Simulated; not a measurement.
**Phonons of LaZn (Pm-3m) against volume**

Wanted: mode Grüneisen parameters of LaZn (Pm-3m).

Calculated with an electronic-structure code; DFT PBEsol, scalar-relativistic, plane waves, PAW; PAW set soft_1.

## (1) The starting structure

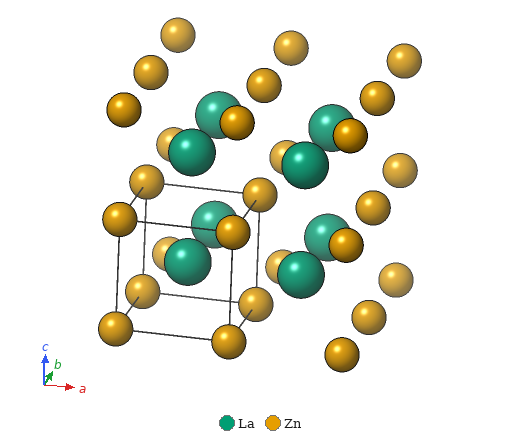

The cell as given, from a free direction (lanthanum teal, zinc orange). 2×2×2 cells are drawn. Some periodic images of atoms are drawn too.

## (2) Phonons on a q mesh

The cell comes from relaxations at this level that are not shown. Stability and thermal properties need the whole zone. Linear response on a 4×4×4 q mesh gives force constants as far as a supercell of that size would.

input.yaml reads:

```yaml
crystal:
  lattice:
    - [3.6880917547, 0.0, 0.0]
    - [0.0, 3.6880917547, 0.0]
    - [0.0, 0.0, 3.6880917547]
  atoms:
    - { symbol: La, position: [0.5, 0.5, 0.5] }
    - { symbol: Zn, position: [0.0, 0.0, 0.0] }
kpoints:
  mp_grid: { grid: [12, 12, 12] }
hamiltonian:
  xc: pbesol
  pseudopotentials: { kind: paw, paw: { folder: soft_1 }, xc_functional: pbe }
scf:
  occupations: { method: methfessel_paxton, width: 0.2 }
output:
  eigenvalues: true
phonons:
  method: dfpt
  qmesh: [4, 4, 4]
  temperatures: { t_max: 1000, t_step: 50 }
  qpath:
    path:
      - [[0.0, 0.0, 0.0], [0.0, 0.5, 0.0], [0.5, 0.5, 0.0], [0.0, 0.0, 0.0], [0.5, 0.5, 0.5], [0.0, 0.5, 0.0]]
      - [[0.5, 0.5, 0.5], [0.5, 0.5, 0.0]]
    npoints: 10
```

Command:

```bash
dft run input.yaml --threads 4 --pin off --max-ram 10240MiB --backend cpu --events-out ev --progress --plain --runs-dir out
```

Numbers of over 12 decimals in the logs are rounded to 6 here.

Log:

```text
Engine: dft, aarch64-unknown-linux-gnu
Pseudopotentials: kind: paw
Pseudopotential: La, paw, valence charge 11, recommended cutoff 420 eV (normal), soft_1/La.paw
Pseudopotential: Zn, paw, valence charge 12, recommended cutoff 420 eV (normal), soft_1/Zn.paw
Functional definition: PBEsol
  exchange = pbesol_x
  correlation = pbesol_c
Crystal: 2 atoms, lattice volume = 50.166 Å³
Basis set: ecut = 420 eV, 949 PW (Γ), exchange–correlation on 50×50×50 points (8 copies of the dense FFT grid, shifted against one another)
Bands: 16, of which v1, the nominal top of the filled ones, is band 12 counted from 1 (11 counted from 0)
Symmetry: 48 space group operations
k-points: 84 of 1728
Non-local potential: La, projectors of the file, l = 0: 3, l = 1: 2, l = 2: 2, l = 3: 3
Non-local potential: Zn, projectors of the file, l = 0: 2, l = 1: 2, l = 2: 3, l = 3: 1
PAW form: soft (Blöchl's): semilocal exchange-correlation on the pseudo side does not see the compensation charge
PAW frozen core: La, regenerated for the run's functional, and the local potential with it (the file was generated under x = pbe(κ = 0.804, μ = 0.219515), c = pbe(β = 0.066725))
PAW frozen core: Zn, regenerated for the run's functional, and the local potential with it (the file was generated under x = pbe(κ = 0.804, μ = 0.219515), c = pbe(β = 0.066725))
PAW one-centre angular grid: La, 590 points (default); XC on 64 Gauss nodes
PAW one-centre angular grid: Zn, 590 points (default); XC on 64 Gauss nodes
Initial density: superposition of atomic densities (chi_scale 0.1, normalization cell, long waves kept (reshape's long-wave potential 0.00 eV rms))
Initial wavefunctions: pseudopotential atomic-orbital guess
Functional: x = pbesol(κ = 0.804, μ = 0.123457), c = pbesol(β = 0.046)
SCF iter   1: F=—  HF=-9444.244704 eV  |F-HF|=—  |Δ(HF+E_count)|=         —  Δρ=1.17e-1  dr2=5.95e0  ethr=3.10e-3  ⟨swp⟩=4.7  Hψ=6545  notcnv=0
preconditioner: auto → none  [metal: Δε(μ)=0.046 eV  Ē_g=8.198 eV  σ=0.200 eV  W_gap=0.19  n_scr=6 (ndim 8)  ℏωp=24.0 eV  f_vac=0.000  D(μ)=2.09/eV (n_scr^D=18)  sad-step TF]
SCF iter   2: F=—  HF=-9443.277516 eV  |F-HF|=—  |Δ(HF+E_count)|=   9.67e-1  S|Δr|=    0.00e0  Δρ=3.62e-2  dr2=1.03e0  ethr=3.10e-3  ⟨swp⟩=2.2  Hψ=2995  notcnv=0
SCF iter   3: F=—  HF=-9442.947683 eV  |F-HF|=—  |Δ(HF+E_count)|=   3.30e-1  S|Δr|=    0.00e0  Δρ=1.16e-2  dr2=6.09e-2  ethr=3.10e-3  ⟨swp⟩=2.9  Hψ=3083  notcnv=0
SCF iter   4: F=—  HF=-9442.934412 eV  |F-HF|=—  |Δ(HF+E_count)|=   1.33e-2  S|Δr|=    0.00e0  Δρ=2.56e-3  dr2=2.29e-3  ethr=2.65e-4  ⟨swp⟩=2.0  Hψ=3025  notcnv=0
SCF iter   5: F=—  HF=-9442.936604 eV  |F-HF|=—  |Δ(HF+E_count)|=   2.19e-3  S|Δr|=    0.00e0  Δρ=2.50e-3  dr2=1.64e-3  ethr=9.98e-6  ⟨swp⟩=2.0  Hψ=2529  notcnv=0
SCF iter   6: F=—  HF=-9442.936954 eV  |F-HF|=—  |Δ(HF+E_count)|=   3.50e-4  S|Δr|=    0.00e0  Δρ=1.50e-3  dr2=7.07e-4  ethr=7.12e-6  ⟨swp⟩=1.4  Hψ=1416  notcnv=0
SCF iter   7: F=—  HF=-9442.936831 eV  |F-HF|=—  |Δ(HF+E_count)|=   1.23e-4  S|Δr|=    0.00e0  Δρ=5.32e-4  dr2=9.40e-5  ethr=3.07e-6  ⟨swp⟩=2.5  Hψ=1922  notcnv=0
SCF iter   8: F=—  HF=-9442.936808 eV  |F-HF|=—  |Δ(HF+E_count)|=   2.29e-5  S|Δr|=    0.00e0  Δρ=7.25e-6  dr2=2.05e-8  ethr=4.09e-7  ⟨swp⟩=2.0  Hψ=1954  notcnv=0
SCF iter   9: F=—  HF=-9442.936809 eV  |F-HF|=—  |Δ(HF+E_count)|=   8.49e-7  S|Δr|=    0.00e0  Δρ=3.12e-6  dr2=2.04e-9  ethr=8.91e-11  ⟨swp⟩=2.5  Hψ=2418  notcnv=0
SCF iter  10: F=—  HF=-9442.936809 eV  |F-HF|=—  |Δ(HF+E_count)|=  1.11e-10  S|Δr|=    0.00e0  Δρ=4.01e-7  dr2=2.52e-11  ethr=8.86e-12  ⟨swp⟩=2.0  Hψ=1768  notcnv=0
SCF iter  11: F=-9442.936809 eV  HF=-9442.936809 eV  |F-HF|=5.46e-12  |Δ(HF+E_count)|=  7.28e-12  S|Δr|=    0.00e0  Δρ=3.91e-8  dr2=2.34e-13  ethr=1.00e-12  ⟨swp⟩=6.4  Hψ=7033  notcnv=0
SCF 1 converged in 11 iterations: F = -9442.936809 eV  dr2 = 2.34e-13
  greatest PAW one-centre occupation: 0.983 electrons in one spin orbital (limit 2), on the Zn atom at site 1 (counted from 0), in its partial waves of l = 2
phonons: the bands overlap, so this run is a metal and interpolates without the dipole-dipole term. If the crystal is really an insulator or semiconductor, its LO-TO splitting is missing
NSCF: frozen V_eff on 84 k-points
NSCF: frozen V_eff on 196 k-points
DFPT response loops at q = (0, 0, 0) (fractional): preconditioner auto → Kerker (q_TF=auto, 2.396 Å⁻¹) (partly filled bands, converged f_vac=0.000); β = 1.00, the filter's whole step (`scf.mixing.beta` (0.50) is not read by the response loops under this deck's `scf.mixing.preconditioner`; to damp them name `kerker` or `kerker_dos`, under which they read `scf.mixing.beta`, and type it under 1.00, their step now; both keys bind the ground state too); Broyden in place of MSR1
NSCF: frozen V_eff on 1176 k-points
DFPT response loops at q = (0, 0, 0.25) (fractional): mixed as the last ones told, above
NSCF: frozen V_eff on 686 k-points
DFPT response loops at q = (0, 0, -0.5) (fractional): mixed as the last ones told, above
NSCF: frozen V_eff on 2016 k-points
DFPT response loops at q = (0, 0.25, 0.25) (fractional): mixed as the last ones told, above
NSCF: frozen V_eff on 1176 k-points
DFPT response loops at q = (0, 0.25, -0.5) (fractional): mixed as the last ones told, above
NSCF: frozen V_eff on 686 k-points
DFPT response loops at q = (0, -0.5, -0.5) (fractional): mixed as the last ones told, above
NSCF: frozen V_eff on 1872 k-points
DFPT response loops at q = (0.25, 0.25, 0.25) (fractional): mixed as the last ones told, above
NSCF: frozen V_eff on 2016 k-points
DFPT response loops at q = (0.25, 0.25, -0.5) (fractional): mixed as the last ones told, above
NSCF: frozen V_eff on 1176 k-points
DFPT response loops at q = (0.25, -0.5, -0.5) (fractional): mixed as the last ones told, above
NSCF: frozen V_eff on 392 k-points
DFPT response loops at q = (-0.5, -0.5, -0.5) (fractional): mixed as the last ones told, above
SCF converged after 11 iterations
Stability not checked: this state was not tested for a lower state beside it, because cold or Methfessel-Paxton smearing, or corrected tetrahedra, fill the levels in a way that the test cannot read (fill_not_monotonic; see scf.lower_state_search)
Free energy (F): -9442.936809 eV
Harris-Foulkes:  -9442.936809 eV  (|F-HF|=5.46e-12)
Internal energy: -9442.940857 eV  (E = F + TS)
E sigma→0 (E₀):  -9442.937821 eV
Entropy (-TS):   0.004048 eV (2.024 meV/atom)
Fermi energy:    11.215859 eV
--- Per-component energies (eV) ---
  E_band       = 14.431294
  E_kinetic    = 334.527757
  E_local      = -2254.150881  (includes V_loc(G=0)·N_el)
  E_nonlocal   = 905.590165
  E_hartree    = 857.089624
  E_xc         = -220.093595
  E_vxc        = -196.652443  (∫ρ·V_xc dr)
  E_paw        = -7185.758326  (= ΣΔE_a)
  E_vpaw       = -489.062270  (= ΣTr[D̂ρ^β])
  E_aug_tail   = -0.000259  (compensation charges beyond the density's cutoff)
  E_ewald      = -1881.111734
  E_core_change = 0.966392  (= ΣΔE_core)
  E_smearing   = 0.004048  (= −TS)
  E_closure    = -0.000000  (closes the sum)
  Σ components = -9442.936809   (vs F -9442.936809, Δ=0.00e0)
--- Band table (eV; the first three rows and the last of 84) ---
  k-point 0: bands = [... 8 lower, 4.2985, 5.0435, 10.7666, 10.7666, 13.0162, 13.0162, 13.0162, 13.1649]
  k-point 1: bands = [... 8 lower, 4.2993, 5.1657, 10.7934, 10.8391, 12.9454, 13.0049, 13.0049, 13.1504]
  k-point 2: bands = [... 8 lower, 4.3017, 5.5099, 10.8702, 10.9457, 12.7758, 12.9594, 12.9594, 13.1074]
  k-point 83: bands = [... 8 lower, 4.4278, 8.9708, 8.9708, 8.9708, 9.6211, 13.2033, 13.2033, 13.2033]
--- Phonons (Γ-DFPT): 2 representative perturbations + reference (Σ response iterations 6) ---
  ASR residual: 9.731e-5 → 0.000e0 eV/Å²; symmetrization residual: 6.749e-6 eV/Å²
  ASR residual per site (eV/Å²): 2.33e-5 9.73e-5
  Γ frequencies (cm⁻¹): 0.00 0.00 0.00 120.94 120.94 120.94
--- Phonons (arbitrary-q DFPT): 10 irreducible q on the 4×4×4 mesh ---
  q = [0.0000, 0.0000, 0.0000] (star 1, of the zone-centre solve; hermiticity 5.64e-6, symmetrization 2.37e-12): -0.00 -0.00 0.00 120.94 120.94 120.94
  q = [0.0000, 0.0000, 0.2500] (star 6, 4 solved perturbations in 1848 linear systems a pass and spin channel, the states on 588 of 1728 k-point pairs; hermiticity 2.12e-6, symmetrization 3.35e-13): 52.00 52.00 64.65 119.55 119.55 122.51
  q = [0.0000, 0.0000, -0.5000] (star 3, 4 solved perturbations in 1078 linear systems a pass and spin channel, the states on 343 of 1728 k-point pairs; hermiticity 1.60e-13, symmetrization 4.55e-13): 82.59 82.59 89.90 108.28 108.28 108.73
  q = [0.0000, 0.2500, 0.2500] (star 12, 4 solved perturbations in 3108 linear systems a pass and spin channel, the states on 1008 of 1728 k-point pairs; hermiticity 1.55e-6, symmetrization 6.81e-13): 34.09 58.47 94.87 105.01 114.65 123.45
  q = [0.0000, 0.2500, -0.5000] (star 12, 6 solved perturbations on 588 of 1728 k-point pairs; hermiticity 2.36e-6, symmetrization 1.62e-13): 50.80 66.00 71.90 108.30 121.05 123.04
  q = [0.0000, -0.5000, -0.5000] (star 3, 4 solved perturbations in 1078 linear systems a pass and spin channel, the states on 343 of 1728 k-point pairs; hermiticity 2.45e-6, symmetrization 5.72e-13): -12.65 -12.65 64.04 106.19 133.63 133.63
  q = [0.2500, 0.2500, 0.2500] (star 8, 2 solved perturbations on 936 of 1728 k-point pairs; hermiticity 1.42e-6, symmetrization 1.08e-12): 63.85 63.85 71.89 114.77 120.37 120.37
  q = [0.2500, 0.2500, -0.5000] (star 12, 4 solved perturbations in 3108 linear systems a pass and spin channel, the states on 1008 of 1728 k-point pairs; hermiticity 1.72e-6, symmetrization 3.49e-13): 44.21 70.77 98.99 100.78 120.74 129.10
  q = [0.2500, -0.5000, -0.5000] (star 6, 4 solved perturbations in 1848 linear systems a pass and spin channel, the states on 588 of 1728 k-point pairs; hermiticity 1.49e-6, symmetrization 8.66e-13): 56.95 56.95 89.59 107.87 135.35 135.35
  q = [-0.5000, -0.5000, -0.5000] (star 1, 2 solved perturbations on 196 of 1728 k-point pairs; hermiticity 2.46e-13, symmetrization 4.88e-13): 102.53 102.53 102.53 120.21 120.21 120.21
  sum rule: each row above includes the acoustic sum rule's correction from the zone centre's row sums; it moved no ω² by more than (0.64 cm⁻¹)²
  mesh force constants: q→R imaginary residual 2.87e-18; ASR residual 9.731e-5 → 0.000e0 eV/Å²; symmetrization residual 4.441e-15 eV/Å²
  interpolated dispersion: 62 rows × 6 modes
  density of states and harmonic sums: on the 20×20×20 q-mesh, interpolated from the force constants of a 4×4×4 supercell (no non-analytic term)
  largest difference from the sums on the solved wave vectors: F 4.29e-2 eV, S 5.45e-5 and C_V 1.17e-5 eV/K
  zero-point energy: 0.033857 eV/cell   skipped modes (ω ≤ 0): 9, of them read as no rigid motion or as one in doubt: 6 (5.250e-3 modes/cell left out, lowest -12.65 cm⁻¹)   left out of the sums: 9.37e-4 of the cell's modes: C_V's classical limit lies that fraction below 3 k_B per atom; for a crystal, a wire or a layer, F and S can be off by more, and a phonons.interpolated_qmesh denser along its periods is the remedy for the sampling
```

Elapsed: 7.9 min, on 4 threads of Arm Neoverse V1, shared host; peak memory 2.5 GiB; 31 min of CPU time.

Reading the cycles: dr2 is the Hartree energy of the density residual (eV), the measure of convergence; HF is the Harris–Foulkes estimate of the energy, which meets the free energy F at convergence.

Numbers from this step:

```yaml
volume_per_atom: 25.08 Å³
gap_on_the_k_mesh: 0 eV
sum_rule_residual_before_enforcement: 9.73e-5 eV/Å²
lowest_frequency_on_the_path: -12.65 cm⁻¹
point_group: m-3m
highest_frequency_on_the_path_or_at_a_solved_wavevector: 135.7 cm⁻¹
highest_optical_mode_at_the_zone_centre_no_lo_to_term: 120.9 cm⁻¹
lowest_optical_zone_centre_mode: 120.9 cm⁻¹
lowest_mode_on_the_q_mesh_acoustic_modes_at_gamma_apart: -12.65 cm⁻¹
```

Frequencies (cm⁻¹) solved at each irreducible wavevector; negative means imaginary. Frequencies by wavevector, by row:

| q in reciprocal lattice units | star | mode 1 | mode 2 | mode 3 | mode 4 | mode 5 | mode 6 |
| --- | --- | --- | --- | --- | --- | --- | --- |
| 0 0 0 | 1 | 0 | 0 | 0 | 120.9 | 120.9 | 120.9 |
| 0 0 0.25 | 6 | 52 | 52 | 64.7 | 119.5 | 119.5 | 122.5 |
| 0 0 -0.5 | 3 | 82.6 | 82.6 | 89.9 | 108.3 | 108.3 | 108.7 |
| 0 0.25 0.25 | 12 | 34.1 | 58.5 | 94.9 | 105 | 114.7 | 123.5 |
| 0 0.25 -0.5 | 12 | 50.8 | 66 | 71.9 | 108.3 | 121 | 123 |
| 0 -0.5 -0.5 | 3 | -12.7 | -12.7 | 64 | 106.2 | 133.6 | 133.6 |
| 0.25 0.25 0.25 | 8 | 63.9 | 63.9 | 71.9 | 114.8 | 120.4 | 120.4 |
| 0.25 0.25 -0.5 | 12 | 44.2 | 70.8 | 99 | 100.8 | 120.7 | 129.1 |
| 0.25 -0.5 -0.5 | 6 | 57 | 57 | 89.6 | 107.9 | 135.3 | 135.3 |
| -0.5 -0.5 -0.5 | 1 | 102.5 | 102.5 | 102.5 | 120.2 | 120.2 | 120.2 |

Symmetry leaves 10 wavevectors to solve. The lowest mode among them, the acoustic zeros apart, lies at q = (0, -0.5, -0.5) and is imaginary, 12.7i cm⁻¹, so the energy falls along it.

## (3) Relaxing at another volume, volume ratio 0.97

The volume is scaled by 0.97 and held; symmetry leaves nothing to relax, so this is a single point. The modes can then be followed against volume.

input.yaml, the sections that differ from step 2:

```yaml
crystal:
  lattice:
    - [3.6508357554, 0.0, 0.0]
    - [0.0, 3.6508357554, 0.0]
    - [0.0, 0.0, 3.6508357554]
  atoms:
    - { symbol: La, position: [0.5, 0.5, 0.5] }
    - { symbol: Zn, position: [0.0, 0.0, 0.0] }
output:
  forces: true
  stress: true
  eigenvalues: true
# kpoints, hamiltonian, scf: as in step 2
# phonons: removed
```

Log:

```text
[...]
Crystal: 2 atoms, lattice volume = 48.661 Å³
Basis set: ecut = 420 eV, 949 PW (Γ), exchange–correlation on 50×50×50 points (8 copies of the dense FFT grid, shifted against one another)
Bands: 16, of which v1, the nominal top of the filled ones, is band 12 counted from 1 (11 counted from 0)
Symmetry: 48 space group operations
[...]
k-points: 84 of 1728
[...]
--- Band table (eV; the first three rows and the last of 84) ---
  k-point 0: bands = [... 8 lower, 4.6708, 5.3879, 11.1492, 11.1492, 13.5015, 13.5015, 13.5015, 13.6545]
  k-point 1: bands = [... 8 lower, 4.6718, 5.5160, 11.1761, 11.2288, 13.4270, 13.4885, 13.4885, 13.6389]
  k-point 2: bands = [... 8 lower, 4.6743, 5.8746, 11.2536, 11.3567, 13.2468, 13.4362, 13.4362, 13.5925]
  k-point 83: bands = [... 8 lower, 4.8085, 9.2866, 9.2866, 9.2866, 10.0441, 13.7021, 13.7021, 13.7021]
[key lines of the parts left out:]
SCF converged after 10 iterations
Free energy (F): -9442.928849 eV
Fermi energy:    11.624685 eV
P = ⅓ Tr σ = 1.7285 GPa (17.285 kbar)
```

Wall time 1.9 s (4 threads); peak memory 0.39 GiB; 6.5 s of CPU time.

This step gave:

| Quantity | Value |
| --- | --- |
| pressure | 1.728 GPa |
| volume per atom | 24.33 Å³ |

The run ends at a pressure of 1.73 GPa.

## (4) Phonons at the other volume, volume ratio 0.97

The phonons are repeated at this volume on the same k and q meshes.

input.yaml, as its differences from that of step 3:

```diff
@@ -16,4 +16,11 @@
 output:
-  forces: true
-  stress: true
   eigenvalues: true
+phonons:
+  method: dfpt
+  qmesh: [4, 4, 4]
+  temperatures: { t_max: 1000, t_step: 50 }
+  qpath:
+    path:
+      - [[0.0, 0.0, 0.0], [0.0, 0.5, 0.0], [0.5, 0.5, 0.0], [0.0, 0.0, 0.0], [0.5, 0.5, 0.5], [0.0, 0.5, 0.0]]
+      - [[0.5, 0.5, 0.5], [0.5, 0.5, 0.0]]
+    npoints: 10
```

Log:

```text
[...]
Crystal: 2 atoms, lattice volume = 48.661 Å³
Basis set: ecut = 420 eV, 949 PW (Γ), exchange–correlation on 50×50×50 points (8 copies of the dense FFT grid, shifted against one another)
Bands: 16, of which v1, the nominal top of the filled ones, is band 12 counted from 1 (11 counted from 0)
Symmetry: 48 space group operations
k-points: 84 of 1728
[...]
SCF iter   1: F=—  HF=-9444.276546 eV  |F-HF|=—  |Δ(HF+E_count)|=         —  Δρ=1.22e-1  dr2=6.17e0  ethr=3.10e-3  ⟨swp⟩=4.7  Hψ=6518  notcnv=0
[...]
SCF iter  11: F=-9442.928849 eV  HF=-9442.928849 eV  |F-HF|=5.46e-12  |Δ(HF+E_count)|=  2.73e-11  S|Δr|=    0.00e0  Δρ=1.49e-7  dr2=5.17e-12  ethr=1.00e-12  ⟨swp⟩=7.1  Hψ=7604  notcnv=0
SCF 1 converged in 11 iterations: F = -9442.928849 eV  dr2 = 5.17e-12
[...]
NSCF: frozen V_eff on 84 k-points
[...]
SCF converged after 11 iterations
[...]
Free energy (F): -9442.928849 eV
[...]
Internal energy: -9442.933095 eV  (E = F + TS)
E sigma→0 (E₀):  -9442.929910 eV
Entropy (-TS):   0.004246 eV (2.123 meV/atom)
Fermi energy:    11.624684 eV
[...]
--- Band table (eV; the first three rows and the last of 84) ---
  k-point 0: bands = [... 8 lower, 4.6708, 5.3879, 11.1492, 11.1492, 13.5015, 13.5015, 13.5015, 13.6545]
  k-point 1: bands = [... 8 lower, 4.6718, 5.5160, 11.1761, 11.2288, 13.4270, 13.4885, 13.4885, 13.6389]
  k-point 2: bands = [... 8 lower, 4.6743, 5.8746, 11.2536, 11.3567, 13.2468, 13.4362, 13.4362, 13.5925]
  k-point 83: bands = [... 8 lower, 4.8085, 9.2866, 9.2866, 9.2866, 10.0441, 13.7021, 13.7021, 13.7021]
[...]
ASR residual: 2.071e-4 → 0.000e0 eV/Å²; symmetrization residual: 7.065e-6 eV/Å²
  ASR residual per site (eV/Å²): 1.59e-4 2.07e-4
  Γ frequencies (cm⁻¹): 0.00 0.00 0.00 128.28 128.28 128.28
--- Phonons (arbitrary-q DFPT): 10 irreducible q on the 4×4×4 mesh ---
[...]
interpolated dispersion: 62 rows × 6 modes
[...]
```

Elapsed: 7.6 min, on 4 threads; peak memory 2.4 GiB; 30 min of CPU time.

Numbers from this step:

| Item | Value |
| --- | --- |
| sum-rule residual before enforcement | 2.07e-4 eV/Å² |
| lowest frequency on the path | -26.64 cm⁻¹ |
| highest frequency on the path or at a solved wavevector | 143.5 cm⁻¹ |
| highest optical mode at the zone centre (no LO-TO term) | 128.3 cm⁻¹ |
| lowest optical zone-centre mode | 128.3 cm⁻¹ |
| lowest mode on the q mesh (acoustic modes at Γ apart) | -26.64 cm⁻¹ |

Frequencies (cm⁻¹) solved at each irreducible wavevector; negative means imaginary. Frequencies by wavevector, by row:

| q in reciprocal lattice units | star | mode 1 | mode 2 | mode 3 | mode 4 | mode 5 | mode 6 |
| --- | --- | --- | --- | --- | --- | --- | --- |
| 0 0 0 | 1 | 0 | 0 | 0 | 128.3 | 128.3 | 128.3 |
| 0 0 0.25 | 6 | 54.1 | 54.1 | 67.4 | 126.3 | 126.3 | 129.5 |
| 0 0 -0.5 | 3 | 86 | 86 | 93.3 | 113.7 | 113.9 | 113.9 |
| 0 0.25 0.25 | 12 | 32.1 | 61.4 | 99.1 | 110.5 | 120.8 | 131.6 |
| 0 0.25 -0.5 | 12 | 50.3 | 65.8 | 75.5 | 113.8 | 128.8 | 131.1 |
| 0 -0.5 -0.5 | 3 | -26.6 | -26.6 | 67.9 | 111.7 | 141.3 | 141.3 |
| 0.25 0.25 0.25 | 8 | 65.3 | 65.3 | 73.5 | 121.9 | 127.8 | 127.8 |
| 0.25 0.25 -0.5 | 12 | 43.6 | 71 | 103.1 | 106.6 | 128.6 | 137 |
| 0.25 -0.5 -0.5 | 6 | 55.8 | 55.8 | 93.3 | 113.8 | 143 | 143 |
| -0.5 -0.5 -0.5 | 1 | 108.1 | 108.1 | 108.1 | 123.6 | 123.6 | 123.6 |

The highest optical mode at the zone centre (no LO-TO term) is 128.3 cm⁻¹, +7.3 cm⁻¹ against the base run.

(Part 1 of 2 ends here.)

[Logs are printed without paths, hosts, clocks, repeated set-up lines and the standing remarks that a program may print on its own settings, such as how far it seeks lower states.]

[Hosts, paths, dates, database ids (printed as entryN), source tags and the programs' standing remarks are cut or masked in the printed files.]
